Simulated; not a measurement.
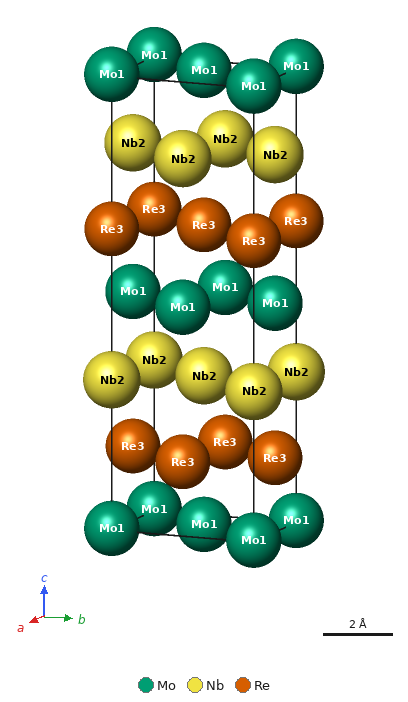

Figure 1. The structure (spheres-only view of the cell 4 times as large as that of the calculation, set on its symmetry axes, seen slightly off an axis; atoms are numbered from 1 in the order of the input). An atom can appear more than once, as a periodic image.

NbReMo: single-point calculation

- system: NbReMo (3 atoms in the cell)
- method: DFT, r2SCAN, plane waves, PAW, no spin polarisation

The structure derives from a Materials Project entry. Figures and captions count atoms from 1; the log counts them from 0 in places.

Log:
```
settings of this run that can trade accuracy for cost: accuracy: low. Do not mix this run's numbers with those of runs without the same settings; the input reference describes each key
basis.fft_grid_basis auto: the FFT boxes are laid along the combinations [[1, -1, 0], [0, 1, 0], [0, 0, 1]] of the cell's own vectors, 2.769, 6.979 and 2.769 Å long. The dense box has 24×54×24 points. Along the cell's own vectors, as sized, it would have 54×54×24, 2.25 times as many. basis.fft_grid_basis: typed keeps the cell's own vectors: state it where this run's energies or levels are differenced outside the engine with another run's, or held beside a run that keeps those vectors. Those combinations have planes normal to reciprocal vector 3, as the cell's own vectors have. Each planar average written beside output.write_density, output.write_potential has a row for each plane of the box: 24. The volumetric files lie along those combinations, not along the cell's own vectors: a cube or XSF file states them, and fields.json those of NumPy files.
Engine: dft, x86_64-unknown-linux-gnu
Pseudopotentials: kind: paw
Pseudopotential: Mo, paw, valence charge 14, recommended cutoff 500 eV (meta_gga), Mo.paw
Pseudopotential: Nb, paw, valence charge 13, recommended cutoff 500 eV (meta_gga), Nb.paw
Pseudopotential: Re, paw, valence charge 15, recommended cutoff 500 eV (meta_gga), Re.paw
Functional definition: r2SCAN
  parameter k0 = 0.174
  parameter k1 = 0.065
  parameter a1 = 4.9479
  exchange = r2scan_x(k0 = k0, k1 = k1, a1 = a1)
  correlation = r2scan_c
Crystal: 3 atoms, lattice volume = 49.091 Å³
Basis set: ecut = 500 eV, 1229 PW (Γ), FFT grids on a1−a2, a2, a3, exchange–correlation on 72×162×72 points (27 copies of the dense FFT grid, shifted against one another)
Bands: 26, of which v1, the nominal top of the filled ones, is band 21 counted from 1 (20 counted from 0)
Symmetry: 4 space group operations
Space group: Fmm2 (ITA 42), of the structure as read, at distance tolerance 3.7e-5 Å
k-points: 428 of 2744 (time reversal used)
Non-local potential: Mo, projectors of the file, l = 0: 3, l = 1: 2, l = 2: 2, l = 3: 1
Non-local potential: Nb, projectors of the file, l = 0: 3, l = 1: 2, l = 2: 2, l = 3: 1
Non-local potential: Re, projectors of the file, l = 0: 3, l = 1: 2, l = 2: 2, l = 3: 1
PAW form: soft (Blöchl's): semilocal exchange-correlation on the pseudo side does not see the compensation charge
PAW frozen core: Mo, regenerated for the run's functional (the file was generated under x = pbe(κ = 0.804, μ = 0.2195149727645171), c = pbe(β = 0.06672455060314922))
PAW frozen core: Nb, regenerated for the run's functional (the file was generated under x = pbe(κ = 0.804, μ = 0.2195149727645171), c = pbe(β = 0.06672455060314922))
PAW frozen core: Re, regenerated for the run's functional (the file was generated under x = pbe(κ = 0.804, μ = 0.2195149727645171), c = pbe(β = 0.06672455060314922))
PAW one-centre angular grid: Mo, 590 points (default); XC on 160 Gauss nodes
PAW one-centre angular grid: Nb, 590 points (default); XC on 160 Gauss nodes
PAW one-centre angular grid: Re, 590 points (default); XC on 160 Gauss nodes
Initial density: superposition of atomic densities (neutral atoms: chi_scale 0, normalization atom), corrected by the library's trained network
Initial wavefunctions: pseudopotential atomic-orbital guess
Functional: x = r2scan, c = r2scan; τ floored in thin density (d = 2e-4 eV/Å³)
SCF iter   1: F=—  HF=-20412.295722 eV  |F-HF|=—  |Δ(HF+E_count)|=         —  Δρ=1.16e-2  dr2=1.09e-1  dr2_τ=1.24e-1  ethr=1.77e-3  ⟨swp⟩=5.3  Hψ=42275  notcnv=0
preconditioner: auto → Kerker (q_TF=auto, 2.658 Å⁻¹)  [metal: Δε(μ)=0.003 eV  Ē_g=4.937 eV  σ=0.050 eV  W_gap=0.03  n_scr=12 (ndim 8)  ℏωp=22.5 eV  f_vac=0.000  D(μ)=1.24/eV (n_scr^D=4)]
SCF iter   2: F=—  HF=-20412.300278 eV  |F-HF|=—  |Δ(HF+E_count)|=   4.56e-3  Δρ=5.25e-3  dr2=1.73e-2  dr2_τ=4.84e-3  ethr=2.60e-4  ⟨swp⟩=2.0  Hψ=16329  notcnv=0  defer=314
SCF iter   3: F=—  HF=-20412.299971 eV  |F-HF|=—  |Δ(HF+E_count)|=   3.07e-4  Δρ=3.02e-3  dr2=4.18e-3  dr2_τ=3.68e-4  ethr=4.12e-5  ⟨swp⟩=1.0  Hψ=10835  notcnv=0  defer=314
SCF iter   4: F=—  HF=-20412.299878 eV  |F-HF|=—  |Δ(HF+E_count)|=   9.31e-5  Δρ=4.50e-4  dr2=3.49e-4  dr2_τ=1.96e-5  ethr=9.94e-6  ⟨swp⟩=2.0  Hψ=15883  notcnv=0  defer=314
SCF iter   5: F=—  HF=-20412.299871 eV  |F-HF|=—  |Δ(HF+E_count)|=   7.11e-6  Δρ=1.30e-4  dr2=1.66e-5  dr2_τ=4.01e-6  ethr=8.30e-7  ⟨swp⟩=2.2  Hψ=13079  notcnv=0  defer=314
SCF iter   6: F=—  HF=-20412.299871 eV  |F-HF|=—  |Δ(HF+E_count)|=   9.34e-8  Δρ=4.31e-5  dr2=4.18e-6  dr2_τ=4.06e-7  ethr=3.96e-8  ⟨swp⟩=2.0  Hψ=14246  notcnv=0  defer=314
SCF iter   7: F=—  HF=-20412.299871 eV  |F-HF|=—  |Δ(HF+E_count)|=   2.49e-7  Δρ=1.45e-5  dr2=2.94e-7  dr2_τ=6.63e-9  ethr=9.95e-9  ⟨swp⟩=1.5  Hψ=11083  notcnv=0  defer=314
SCF iter   8: F=-20412.299870 eV  HF=-20412.299871 eV  |F-HF|=1.51e-8  |Δ(HF+E_count)|=   5.55e-9  Δρ=4.18e-6  dr2=2.01e-8  dr2_τ=1.13e-9  ethr=2.38e-10  ⟨swp⟩=10.1  Hψ=66215  notcnv=0
the search or the solves at the SCF's close seem to have found levels that the self-consistency loop had missed (the run counts 1). By its estimate they hold under 1e-12 electrons; where the run keeps them, the occupations were computed again with them
SCF 1 converged in 8 iterations: F = -20412.299870 eV  dr2 = 2.01e-8
  greatest PAW one-centre occupation: 1.000 electrons in one spin orbital (limit 2), on the Nb atom at site 1 (counted from 0), in its partial waves of l = 0
SCF converged after 8 iterations
Free energy (F): -20412.299870 eV
Harris-Foulkes:  -20412.299871 eV  (|F-HF|=1.51e-8)
Internal energy: -20412.298302 eV  (E = F + TS)
E sigma→0 (E₀):  -20412.299086 eV
Entropy (-TS):   -0.001568 eV (-0.523 meV/atom)
Fermi energy:    20.614149 eV
--- Per-component energies (eV) ---
  E_band       = -264.594399
  E_kinetic    = 1371.984337
  E_local      = -2349.512749  (includes V_loc(G=0)·N_el)
  E_nonlocal   = 310.253181
  E_hartree    = 789.793931
  E_xc         = -734.291302
  E_vxc        = -832.337708  (∫ρ·V_xc dr)
  E_paw        = -14996.148237  (= ΣΔE_a)
  E_vpaw       = -394.015124  (= ΣTr[D̂ρ^β])
  E_aug_tail   = -0.000028  (compensation charges beyond the density's cutoff)
  E_vtau       = 49.445519  (kinetic-family band-sum trace: ∫τ·v_τ [+ j·A + Jᵃ·Aᵃ] dr)
  E_ewald      = -4803.492929
  E_core_change = -0.884505  (= ΣΔE_core)
  E_smearing   = -0.001568  (= −TS)
  E_closure    = 0.000000  (closes the sum)
  Σ components = -20412.299870   (vs F -20412.299870, Δ=0.00e0)
--- Forces (eV/Å), atoms counted from 1 ---
  atom   1  Mo     0.00000000     0.00000000     0.00187148
  atom   2  Nb     0.00000000     0.00000000    -0.00183558
  atom   3  Re     0.00000000     0.00000000    -0.00011657
  max |Σ_I F_I| component: 8.07e-5 eV/Å
--- Stress (GPa, compression-positive) ---
       -5.518266       0.000000       0.000000
        0.000000      -5.698267       0.000000
        0.000000       0.000000      -5.789567
  P = ⅓ Tr σ = -5.6687 GPa (-56.687 kbar)
--- Band table (eV; the first three rows and the last of 428) ---
  k-point 0: bands = ["-61.7580", "-42.4974", "-35.9445", "-23.0027", "-22.7549", "-22.5555", "-15.8681", "-15.3893", "-15.1818", "-11.3374", "-10.6558", "-10.3979", "11.8063", "14.7503", "15.8257", "16.8348", "18.1305", "19.0407", "19.1464", "19.3361", "19.6764", "19.9216", "21.6849", "21.8717", "22.2852", "22.6451"]
  k-point 1: bands = ["-61.7557", "-42.4914", "-35.9350", "-22.9986", "-22.7730", "-22.5741", "-15.8613", "-15.4158", "-15.2067", "-11.3292", "-10.6966", "-10.4338", "11.9884", "14.9136", "15.9843", "16.8640", "18.1494", "18.8207", "19.0727", "19.3224", "19.6602", "19.7421", "21.5909", "21.8241", "22.2732", "22.6710"]
  k-point 2: bands = ["-61.7495", "-42.4745", "-35.9083", "-22.9870", "-22.8377", "-22.6110", "-15.8427", "-15.5145", "-15.2506", "-11.3060", "-10.8503", "-10.4914", "12.5040", "15.3431", "16.3602", "16.9322", "18.1061", "18.3810", "18.7202", "19.2171", "19.3649", "20.1096", "21.4153", "21.6668", "22.2094", "22.6962"]
  k-point 427: bands = ["-61.7580", "-42.4974", "-35.9444", "-23.0038", "-22.7549", "-22.5555", "-15.8621", "-15.3891", "-15.1818", "-11.3456", "-10.6562", "-10.3979", "12.2444", "14.4214", "15.1977", "16.7426", "18.4565", "18.7575", "19.4087", "19.4728", "19.5626", "21.2128", "21.3152", "21.8015", "21.8505", "22.0345"]
settings of this run that can trade accuracy for cost: accuracy: low. Do not mix this run's numbers with those of runs without the same settings; the input reference describes each key
```

File rho_z.tsv:
```
# z_ang	rho[e/angstrom^3]
# format = dft-planar-average/11
# lattice	0.000000000	2.261813435	6.793902637
# lattice	1.597327673	0.000000000	6.793902637
# lattice	1.597327673	2.261813435	0.000000000
# sites	3
# site	42	1.597327674	2.261813435	13.529233021
# site	41	1.597327674	2.261813435	9.080431280
# site	75	1.597327674	2.261813435	4.565973422
0.000000	8.502357e-1
0.115374	8.547140e-1
0.230748	8.628555e-1
0.346123	8.672507e-1
0.461497	8.612070e-1
0.576871	8.428810e-1
0.692245	8.174463e-1
0.807619	7.951365e-1
0.922994	7.865196e-1
1.038368	7.963419e-1
1.153742	8.204491e-1
1.269116	8.493842e-1
1.384490	8.732688e-1
1.499865	8.854772e-1
1.615239	8.856935e-1
1.730613	8.795318e-1
1.845987	8.751088e-1
1.961362	8.774404e-1
2.076736	8.841157e-1
2.192110	8.884707e-1
2.307484	8.859237e-1
2.422858	8.764539e-1
2.538233	8.638657e-1
2.653607	8.536071e-1
```

File v_z.tsv:
```
# z_ang	v_es[eV]	v_tot[eV]
# format = dft-planar-average/11
# xc	r2scan
# density_cutoff_ev	2000
# datasets	Mo=:simpson_from_first_knot:soft:shift=0	Nb=:simpson_from_first_knot:soft:shift=0	Re=:simpson_from_first_knot:soft:shift=0
# lattice	0.000000000	2.261813435	6.793902637
# lattice	1.597327673	0.000000000	6.793902637
# lattice	1.597327673	2.261813435	0.000000000
# sites	3
# site	42	1.597327674	2.261813435	13.529233021
# site	41	1.597327674	2.261813435	9.080431280
# site	75	1.597327674	2.261813435	4.565973422
0.000000	8.593061e0	-5.512301e0
0.115374	8.486094e0	-5.688554e0
0.230748	8.258521e0	-6.028549e0
0.346123	8.047481e0	-6.349705e0
0.461497	7.933103e0	-6.509995e0
0.576871	7.947242e0	-6.420393e0
0.692245	8.074352e0	-6.154027e0
0.807619	8.238425e0	-5.857056e0
0.922994	8.299993e0	-5.728181e0
1.038368	8.205159e0	-5.905141e0
1.153742	8.046464e0	-6.278719e0
1.269116	7.961022e0	-6.610386e0
1.384490	8.032310e0	-6.742926e0
1.499865	8.254634e0	-6.631825e0
1.615239	8.556820e0	-6.341071e0
1.730613	8.824023e0	-6.031779e0
1.845987	8.945745e0	-5.873230e0
1.961362	8.877706e0	-5.955512e0
2.076736	8.665998e0	-6.212288e0
2.192110	8.420859e0	-6.448907e0
2.307484	8.254476e0	-6.510502e0
2.422858	8.230395e0	-6.358625e0
2.538233	8.348503e0	-6.020918e0
2.653607	8.517123e0	-5.654005e0
```

This output came from the following input.

The input:
```yaml
crystal:
  lattice:
    - [0.0, 2.2618134348, 6.7939026368]
    - [1.5973276735, 0.0, 6.7939026368]
    - [1.5973276735, 2.2618134348, 0.0]
  atoms:
    - { symbol: Mo, position: [0.9956893515, 0.9956893515, 0.0043106485] }
    - { symbol: Nb, position: [0.6682779961, 0.6682779961, 0.3317220039] }
    - { symbol: Re, position: [0.3360346524, 0.3360346524, 0.6639653476] }
basis:
  ecutwfc: 500
  ecutrho_ratio: 4
kpoints:
  mp_grid: { grid: [14, 14, 14] }
hamiltonian:
  xc: r2scan
scf:
  occupations: { method: gaussian, width: 0.05 }
output:
  forces: true
  stress: true
  write_density: true
  write_potential: true
  elf: true
  volumetric_format: npy
accuracy: low
```

Launch command:
```bash
dft run input.yaml --threads 4 --pin off --max-ram 9216MiB --backend cpu --events-out ev --progress --plain --runs-dir out
```

Results in brief:

| quantity | value |
| --- | --- |
| outcome | converged |
| space group (tolerance 0.01 Å) | Fmm2 (42) |
| electrons treated | 42 |
| free energy | −20412.2999 eV |
| Fermi energy | 20.614 eV |
| pressure | −5.67 GPa |
| largest force (length of the vector) | 0.002 eV/Å |
| hardware | 4 threads of Intel Xeon (Granite Rapids), 32 GiB of memory available, shared host |
| wall time | 15 s (CPU time 59 s) |
| peak memory | 1 GiB |

Settings chosen away from the usual ones: accuracy = "low". These settings are looser than, or depart from, a standard set-up, so the numbers are not reference values for this system. The input asks for low accuracy. Spin–orbit coupling is left out, which matters for Re.
